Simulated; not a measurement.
System: EuBi₃, space group R-3m, 4 atoms in the cell, EuBi3 type.

Space group R-3m:H (No. 166). a = 7.078 Å, b = 7.078 Å, c = 8.640 Å, α = 90.00°, β = 90.00°, γ = 120.00°
```json
{"atom": "Bi", "site": "9e", "symmetry": ".2/m", "x": "0.6667", "y": "0.8333", "z": "0.3333"}
{"atom": "Eu", "site": "3a", "symmetry": "-3m", "x": "0.0000", "y": "0.0000", "z": "0.0000"}
```

DFT LDA+U, scalar-relativistic, plane waves, PAW, Ueff = 7 eV on Eu f, spin-polarised, 6×6×6 k mesh, Gaussian smearing of 0.05 eV.

How will the Eu f shell be filled?

Counting eigenvalues over 0.6 as filled, Eu has 7 filled f states (f⁷), 7 up and 0 down; the eigenvalues sum to 7.0.

Spin-orbit coupling is left out, which matters for Bi and Eu. Open shells can settle in several states, and this one need not be the lowest.

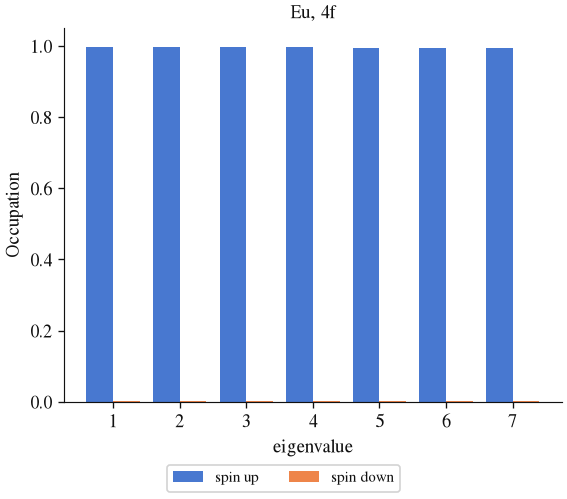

Eigenvalues of the local occupation matrix of the f shell (Löwdin-orthogonalised atomic projectors).

Timing: the LDA+U single point behind this (4 atoms in its input) took 2.5 s on 4 threads of AMD EPYC 9R45 (Zen 5), with a peak memory of 0.76 GiB. The host was shared, so the time is rough. The program was a development build.
